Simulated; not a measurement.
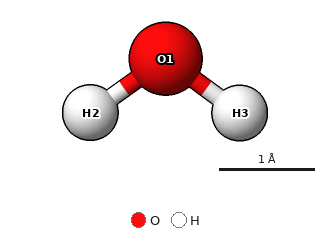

*The input geometry (ball-and-stick view, seen on its broad side; atoms are numbered from 1 in the order of the input).*

Geometry relaxation of H2O

System: H2O.
Method: RKS PBE0-D4/def2-TZVP.

Figures and captions count atoms from 1; the log counts them from 0 in places.

### The program's output
```
Functional definition: PBE0
  name "PBE0"
  cite "Adamo & Barone, J. Chem. Phys. 110, 6158 (1999) doi:10.1063/1.478522"
  cite "Perdew, Burke & Ernzerhof, Phys. Rev. Lett. 77, 3865 (1996) doi:10.1103/PhysRevLett.77.3865"
  parent pbe
  parameter a = 0.25
  parameter kappa = 0.804
  parameter beta = 0.06672455060314922
  exchange = (1 - a)*pbe_x(kappa = kappa, mu = beta*pi^2/3) + a*exact_x
  correlation = pbe_c(beta = beta)
239 factors; their error is unknown
mean field evaluation 1: about -2074.4132 eV, gradient 5.0e1 eV
mean field evaluation 2: about -2069.4325 eV, gradient 7.3e1 eV
mean field evaluation 4: about -2078.3129 eV, gradient 1.7e-1 eV
mean field evaluation 8: about -2078.3166 eV, gradient 2.5e-1 eV
mean field -2078.31669562 eV, -76.3767298304 hartree, gradient 2.1e-5 eV, S^2 0.000000; 0 other end points of the search recorded, 0 dependent functions left out
the calculation of the forces begins
reference -2078.31670979 eV, -76.3767303511 hartree; 5, 5 occupied and 38, 38 virtual orbitals, 239 factors
relax step   1: F+E_penalty+E_count = -2078.32097241 eV  Δ(F+E_penalty+E_count) = +0.000e0 eV  max|allowed force component| = 8.112e-1 eV/Å  Δτ_max = 0.0000 Å  (22 SCF iters, accepted)
these checks for a lower state are left out or cut short: starts, cluster_reference, orbital_swaps, neighbouring_geometries, increment
239 factors; their error is unknown
mean field evaluation 16: about -2078.3255 eV, gradient 1.2e0 eV
mean field -2078.33148945 eV, -76.3772734934 hartree, gradient 1.2e-5 eV, S^2 0.000000; 0 other end points of the search recorded, 0 dependent functions left out
the calculation of the forces begins
reference -2078.33150343 eV, -76.3772740075 hartree; 5, 5 occupied and 38, 38 virtual orbitals, 239 factors
relax step   2: F+E_penalty+E_count = -2078.33574295 eV  Δ(F+E_penalty+E_count) = -1.477e-2 eV  max|allowed force component| = 1.924e-1 eV/Å  Δτ_max = 0.0175 Å  (28 SCF iters, accepted)
these checks for a lower state are left out or cut short: starts, cluster_reference, orbital_swaps, neighbouring_geometries, increment
239 factors; their error is unknown
mean field -2078.33306238 eV, -76.3773312978 hartree, gradient 1.2e-5 eV, S^2 0.000000; 0 other end points of the search recorded, 0 dependent functions left out
the calculation of the forces begins
reference -2078.33307640 eV, -76.3773318130 hartree; 5, 5 occupied and 38, 38 virtual orbitals, 239 factors
relax step   3: F+E_penalty+E_count = -2078.33731997 eV  Δ(F+E_penalty+E_count) = -1.577e-3 eV  max|allowed force component| = 2.764e-2 eV/Å  Δτ_max = 0.0094 Å  (27 SCF iters, accepted)
these checks for a lower state are left out or cut short: starts, cluster_reference, orbital_swaps, neighbouring_geometries, increment
239 factors; their error is unknown
mean field evaluation 32: about -2078.3295 eV, gradient 2.6e-1 eV
mean field -2078.33307680 eV, -76.3773318276 hartree, gradient 1.2e-5 eV, S^2 0.000000; 0 other end points of the search recorded, 0 dependent functions left out
the calculation of the forces begins
reference -2078.33309080 eV, -76.3773323423 hartree; 5, 5 occupied and 38, 38 virtual orbitals, 239 factors
relax step   4: F+E_penalty+E_count = -2078.33733262 eV  Δ(F+E_penalty+E_count) = -1.265e-5 eV  max|allowed force component| = 1.968e-4 eV/Å  Δτ_max = 0.0006 Å  (27 SCF iters, accepted)
```

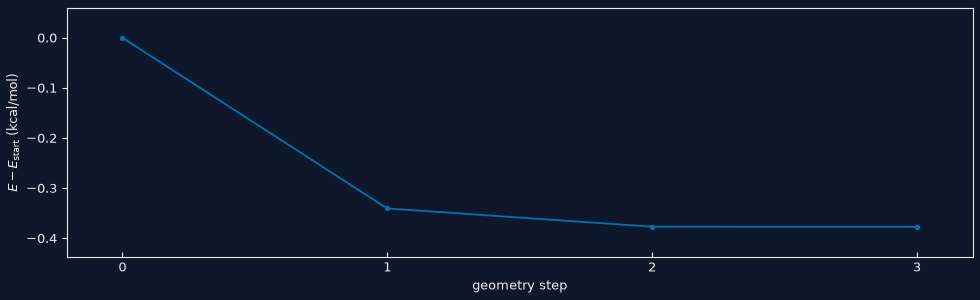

*Progress of the relaxation, step by step (the first geometry is step 0 here and step 1 in the log).*

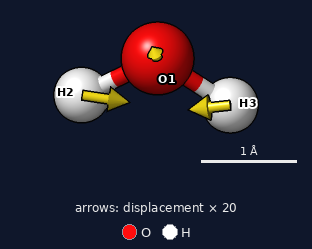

*The starting structure with the displacements as yellow arrows, magnified 20 times (ball-and-stick view, seen at a tilt). The two geometries are laid on each other by the best rigid fit.*

The energy falls by 0.38 kcal/mol in 3 geometry steps. Largest force component: 0.81 eV/Å at the start, 0.0002 eV/Å at the end. The atom that moves furthest after the best rigid fit is H2 (0.026 Å). Largest moves by element: H 0.026 Å, O 0.009 Å. Among the contacts that change: O1–H2 0.977 → 0.960 Å, O1–H3 0.967 → 0.960 Å. Among the angles that change: H2–O1–H3 108.0° → 105.1°. (Atoms are counted from 1 in the order of the input.)

```
239 factors; their error is unknown
mean field -2078.33307680 eV, -76.3773318276 hartree, gradient 1.2e-5 eV, S^2 0.000000; 1 other end points of the search recorded, 0 dependent functions left out
the calculation of the forces begins
reference -2078.33309080 eV, -76.3773323423 hartree; 5, 5 occupied and 38, 38 virtual orbitals, 239 factors
Total energy: -2078.33734662 eV, -76.3774887407 hartree
Atom 0 at     0.975724     0.545777    -1.264559 Å, force    -0.000062     0.000197     0.000110 eV/Å
Atom 1 at     1.046606    -0.150758    -1.920762 Å, force    -0.000052    -0.000017    -0.000112 eV/Å
Atom 2 at     0.361942     1.180577    -1.640190 Å, force     0.000114    -0.000179     0.000002 eV/Å
Dipole moment:    -0.200183    -0.022764    -0.380467 e Å
```

### Trajectory as extended XYZ (Å, eV, eV/Å), 4 frames, from step=1 to step=4
```
3
Properties=species:S:1:pos:R:3:forces:R:3 step=1 energy=-2078.32097
O     0.9704    0.5483   -1.2712   -0.0161  -0.3570  -0.4293
H     1.0598   -0.1736   -1.9231   -0.2487   0.8112   0.4696
H     0.3541    1.2009   -1.6312    0.2648  -0.4542  -0.0404
3
Properties=species:S:1:pos:R:3:forces:R:3 step=2 energy=-2078.33574
O     0.9729    0.5461   -1.2692    0.0487  -0.0779  -0.0011
H     1.0517   -0.1583   -1.9203   -0.0866   0.1924   0.0624
H     0.3597    1.1878   -1.6361    0.0379  -0.1145  -0.0613
3
Properties=species:S:1:pos:R:3:forces:R:3 step=3 energy=-2078.33732
O     0.9760    0.5458   -1.2640   -0.0150  -0.0009  -0.0276
H     1.0463   -0.1505   -1.9210    0.0035   0.0080   0.0151
H     0.3619    1.1803   -1.6405    0.0115  -0.0071   0.0125
3
Properties=species:S:1:pos:R:3:forces:R:3 step=4 energy=-2078.33733
O     0.9757    0.5458   -1.2646   -0.0001   0.0002   0.0001
H     1.0466   -0.1508   -1.9208   -0.0001   0.0000  -0.0001
H     0.3619    1.1806   -1.6402    0.0001  -0.0002   0.0000
```

This output came from the following input.

### Input file
```yaml
crystal:
  periodic: [false, false, false]
  atoms:
    - {symbol: O, position_ang: [0.970402, 0.548254, -1.271214]}
    - {symbol: H, position_ang: [1.059751, -0.173601, -1.923098]}
    - {symbol: H, position_ang: [0.354119, 1.200943, -1.631198]}
basis:
  gaussian: {orbitals: def2-TZVP}
hamiltonian: {xc: pbe0, dispersion: d4}
relax: {f_tol: 0.005, max_steps: 200}
```

Launched with:
```bash
dft run in.yaml --threads 8 --pin off --events-out ev --progress --plain --max-ram 19148MiB
```

### Results in brief

```tsv
quantity	value
outcome	converged
total energy	−2078.3373 eV
mean-field energy	−2078.3331 eV
dispersion energy	−0.0043 eV
SCF solution under orbital rotations	stable
largest force (length of the vector) at the end	under 0.001 eV/Å
dipole moment	2.07 D
hardware	8 threads of Arm Neoverse V1, 23 GiB of memory available, shared host
peak memory	0.5 GiB
```

The PBE0-D4/def2-TZVP relaxation behind this (3 atoms in its input) took 0.5 s of wall time on 8 threads of Arm Neoverse V1. The machine was shared with other jobs. The program was a development build.
